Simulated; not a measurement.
**What a change does: single-point calculation on Sr**

System: Sr (Im-3m, 1 atom in the cell).
Method of run 1: DFT PBE, scalar-relativistic, plane waves, PAW, no spin polarisation.

The structure derives from an entry of the Crystallography Open Database. Text and figures count atoms from 1; the logs count them from 0 in places.

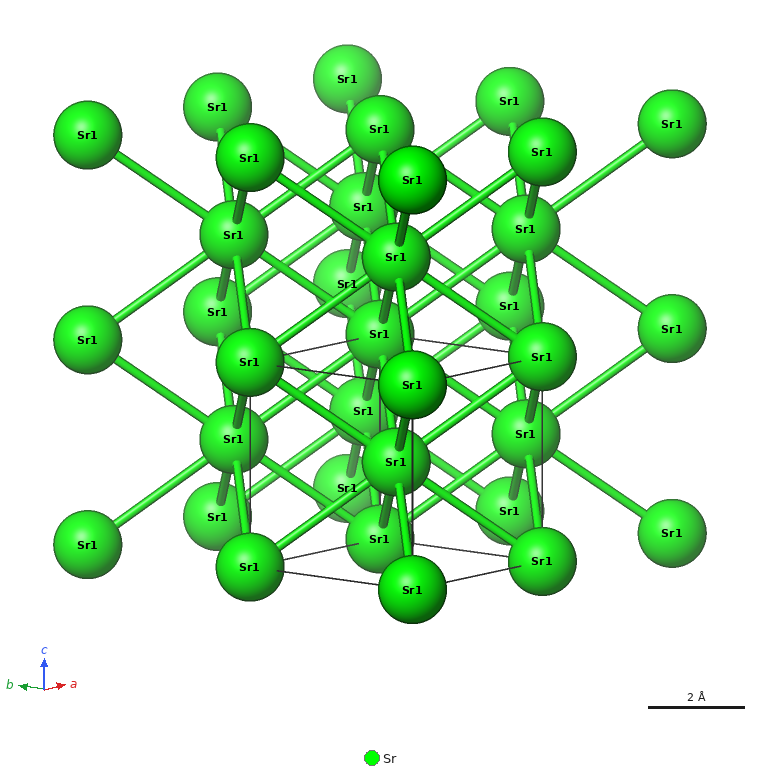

Fig. 1: The input geometry (ball-and-stick view of the cell 2 times as large as that of the calculation, set on its symmetry axes, repeated 2 × 2 × 2, seen at an oblique angle; atoms are numbered from 1 in the order of the input). Near neighbours in the crystal (not all of them lie inside the picture): Sr has 8 Sr at 3.78 Å.

The input, run 1:
```yaml
crystal:
  lattice:
    - [-2.185207395, 2.185207395, 2.185207395]
    - [2.185207395, -2.185207395, 2.185207395]
    - [2.185207395, 2.185207395, -2.185207395]
  atoms:
    - { symbol: Sr, position: [0.0, 0.0, 0.0] }
basis:
  ecutwfc: 420
kpoints:
  mp_grid: { grid: [18, 18, 18] }
hamiltonian:
  xc: pbe
scf:
  occupations: { method: gaussian, width: 0.15 }
output:
  forces: true
  stress: true
  eigenvalues: true
```

Hardware: 1 thread of an Arm (aarch64) CPU, shared host.

Output, shortened to warnings, some set-up lines, iterations and results (run 1):
```
Basis set: ecut = 420 eV, 791 PW (Γ), exchange–correlation on 54×54×54 points (8 copies of the dense FFT grid, shifted against one another)
Symmetry: 48 space group operations
k-points: 195 of 5832
Initial density: superposition of atomic densities (neutral atoms: chi_scale 0, normalization atom), corrected by the library's trained network
[...]
SCF iter   1: F=—  HF=-3544.074019 eV  |F-HF|=—  |Δ(HF+E_count)|=         —  Δρ=9.46e-4  dr2=1.72e-4  ethr=1.77e-3  ⟨swp⟩=6.1  Hψ=14972  notcnv=0
SCF iter   2: F=—  HF=-3544.074850 eV  |F-HF|=—  |Δ(HF+E_count)|=   8.31e-4  Δρ=5.42e-4  dr2=6.77e-5  ethr=1.72e-6  ⟨swp⟩=3.5  Hψ=5099  notcnv=0
SCF iter   3: F=—  HF=-3544.075019 eV  |F-HF|=—  |Δ(HF+E_count)|=   1.69e-4  Δρ=1.62e-4  dr2=4.74e-6  ethr=6.77e-7  ⟨swp⟩=2.0  Hψ=2694  notcnv=0
SCF iter   4: F=—  HF=-3544.075020 eV  |F-HF|=—  |Δ(HF+E_count)|=   1.14e-6  Δρ=7.70e-5  dr2=1.31e-6  ethr=4.74e-8  ⟨swp⟩=1.2  Hψ=1909  notcnv=0
SCF iter   5: F=-3544.075021 eV  HF=-3544.075021 eV  |F-HF|=1.67e-8  |Δ(HF+E_count)|=   7.70e-7  Δρ=1.40e-5  dr2=3.26e-8  ethr=1.31e-8  ⟨swp⟩=2.9  Hψ=2767  notcnv=0
SCF iter   6: F=-3544.075021 eV  HF=-3544.075021 eV  |F-HF|=3.17e-10  |Δ(HF+E_count)|=   1.89e-8  Δρ=3.25e-6  dr2=1.94e-9  ethr=3.26e-10  ⟨swp⟩=3.5  Hψ=8666  notcnv=0
SCF 1 converged in 6 iterations: F = -3544.075021 eV  dr2 = 1.94e-9
SCF converged after 6 iterations
Free energy (F): -3544.075021 eV
Harris-Foulkes:  -3544.075021 eV  (|F-HF|=3.17e-10)
Internal energy: -3544.065019 eV  (E = F + TS)
E sigma→0 (E₀):  -3544.070020 eV
Entropy (-TS):   -0.010002 eV (-10.002 meV/atom)
Fermi energy:    7.134363 eV
--- Per-component energies (eV) ---
  E_band       = -110.866778
  E_kinetic    = 244.285644
  E_local      = -692.612801  (includes V_loc(G=0)·N_el)
  E_nonlocal   = 202.977965
  E_hartree    = 168.060921
  E_xc         = -172.500071
  E_vxc        = -160.987123  (∫ρ·V_xc dr)
  E_paw        = -2694.749240  (= ΣΔE_a)
  E_vpaw       = -40.652197  (= ΣTr[D̂ρ^β])
  E_aug_tail   = -0.000001  (compensation charges beyond the density's cutoff)
  E_ewald      = -599.527436
  E_smearing   = -0.010002  (= −TS)
  E_closure    = -0.000000  (closes the sum)
  Σ components = -3544.075021   (vs F -3544.075021, Δ=0.00e0)
--- Forces (eV/Å), atoms counted from 1 ---
  atom   1  Sr     0.00000000    -0.00000000     0.00000000
  max |Σ_I F_I| component: 1.12e-30 eV/Å
--- Stress (GPa, compression-positive) ---
        4.625078       0.000000      -0.000000
        0.000000       4.625078      -0.000000
        0.000000       0.000000       4.625078
  P = ⅓ Tr σ = 4.6251 GPa (46.251 kbar)
```

For run 2 the input was changed thus:
```diff
-    - [-2.185207395, 2.185207395, 2.185207395]
-    - [2.185207395, -2.185207395, 2.185207395]
-    - [2.185207395, 2.185207395, -2.185207395]
+    - [-2.2802164122, 2.2802164122, 2.2802164122]
+    - [2.2802164122, -2.2802164122, 2.2802164122]
+    - [2.2802164122, 2.2802164122, -2.2802164122]
```

Predict how the results change.

With the same functional and potentials, run 2 lies 111.7 meV per atom lower. The pressure goes from 4.63 to 1.89 GPa. The volume per atom goes from 41.74 to 47.42 Å³. The number of SCF iterations is the same. The plane waves at Γ go from 791 to 959.

Output, shortened to warnings, some set-up lines, iterations and results (run 2):
```
Basis set: ecut = 420 eV, 959 PW (Γ), exchange–correlation on 54×54×54 points (8 copies of the dense FFT grid, shifted against one another)
Symmetry: 48 space group operations
k-points: 195 of 5832
Initial density: superposition of atomic densities (neutral atoms: chi_scale 0, normalization atom), corrected by the library's trained network
[...]
SCF iter   1: F=—  HF=-3544.186034 eV  |F-HF|=—  |Δ(HF+E_count)|=         —  Δρ=1.07e-3  dr2=4.30e-4  ethr=1.77e-3  ⟨swp⟩=6.3  Hψ=15199  notcnv=0
SCF iter   2: F=—  HF=-3544.186661 eV  |F-HF|=—  |Δ(HF+E_count)|=   6.27e-4  Δρ=5.83e-4  dr2=1.45e-4  ethr=4.30e-6  ⟨swp⟩=3.1  Hψ=4917  notcnv=0
SCF iter   3: F=—  HF=-3544.186749 eV  |F-HF|=—  |Δ(HF+E_count)|=   8.74e-5  Δρ=1.66e-4  dr2=1.11e-5  ethr=1.45e-6  ⟨swp⟩=2.1  Hψ=2549  notcnv=0
SCF iter   4: F=—  HF=-3544.186750 eV  |F-HF|=—  |Δ(HF+E_count)|=   1.04e-6  Δρ=6.22e-5  dr2=2.22e-6  ethr=1.11e-7  ⟨swp⟩=1.0  Hψ=1755  notcnv=0
SCF iter   5: F=-3544.186750 eV  HF=-3544.186750 eV  |F-HF|=2.38e-8  |Δ(HF+E_count)|=   3.62e-8  Δρ=1.06e-5  dr2=3.84e-8  ethr=2.22e-8  ⟨swp⟩=1.5  Hψ=1863  notcnv=0
SCF iter   6: F=-3544.186750 eV  HF=-3544.186750 eV  |F-HF|=9.15e-10  |Δ(HF+E_count)|=   2.71e-8  Δρ=1.75e-6  dr2=1.21e-9  ethr=3.84e-10  ⟨swp⟩=4.1  Hψ=9918  notcnv=0
SCF 1 converged in 6 iterations: F = -3544.186750 eV  dr2 = 1.21e-9
SCF converged after 6 iterations
Free energy (F): -3544.186750 eV
Harris-Foulkes:  -3544.186750 eV  (|F-HF|=9.15e-10)
Internal energy: -3544.176213 eV  (E = F + TS)
E sigma→0 (E₀):  -3544.181481 eV
Entropy (-TS):   -0.010536 eV (-10.536 meV/atom)
Fermi energy:    6.122733 eV
--- Per-component energies (eV) ---
  E_band       = -123.169563
  E_kinetic    = 242.889959
  E_local      = -729.442936  (includes V_loc(G=0)·N_el)
  E_nonlocal   = 202.874953
  E_hartree    = 180.666116
  E_xc         = -171.889473
  E_vxc        = -160.152087  (∫ρ·V_xc dr)
  E_paw        = -2694.727705  (= ΣΔE_a)
  E_vpaw       = -40.672018  (= ΣTr[D̂ρ^β])
  E_aug_tail   = -0.000001  (compensation charges beyond the density's cutoff)
  E_ewald      = -574.547126
  E_smearing   = -0.010536  (= −TS)
  E_closure    = -0.000000  (closes the sum)
  Σ components = -3544.186750   (vs F -3544.186750, Δ=0.00e0)
--- Forces (eV/Å), atoms counted from 1 ---
  atom   1  Sr     0.00000000    -0.00000000     0.00000000
  max |Σ_I F_I| component: 1.25e-30 eV/Å
--- Stress (GPa, compression-positive) ---
        1.885872      -0.000000       0.000000
        0.000000       1.885872      -0.000000
        0.000000       0.000000       1.885872
  P = ⅓ Tr σ = 1.8859 GPa (18.859 kbar)
```

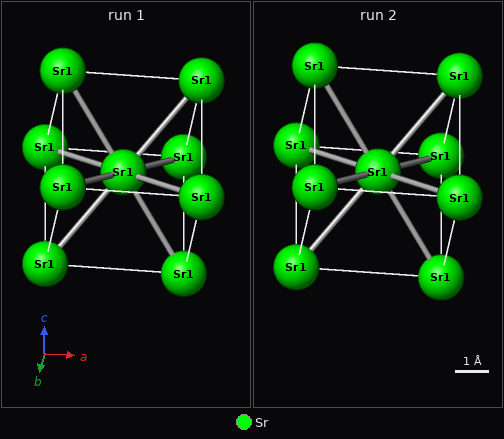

Fig. 2: The two input geometries at one scale (ball-and-stick view of the cell 2 times as large as that of the calculation, set on its symmetry axes, seen at an oblique angle). The atoms keep their places relative to the cell (all moves are under 0.005 Å). The volume changes by +13.6 %, with a = b = c 4.370 → 4.560 Å (+4.3 %). Among the contacts that change: Sr1–Sr1 3.785 → 3.949 Å.

The two runs side by side:

| quantity | run 1 | run 2 |
| --- | --- | --- |
| outcome | converged | converged |
| free energy per atom (eV) | −3544.0750 | −3544.1867 |
| energy per atom, smearing taken to zero (eV) | −3544.0700 | −3544.1815 |
| gap on the mesh (eV) | 0.00 | 0.00 |
| pressure (GPa) | 4.63 | 1.89 |
| volume per atom (Å³) | 41.74 | 47.42 |
| largest force (eV/Å) | 0.000 | 0.000 |
| SCF iterations | 6 | 6 |
| irreducible k-points | 195 | 195 |
| plane waves at Γ | 791 | 959 |
| wall time (shared host) | 4.9 s | 5.2 s |
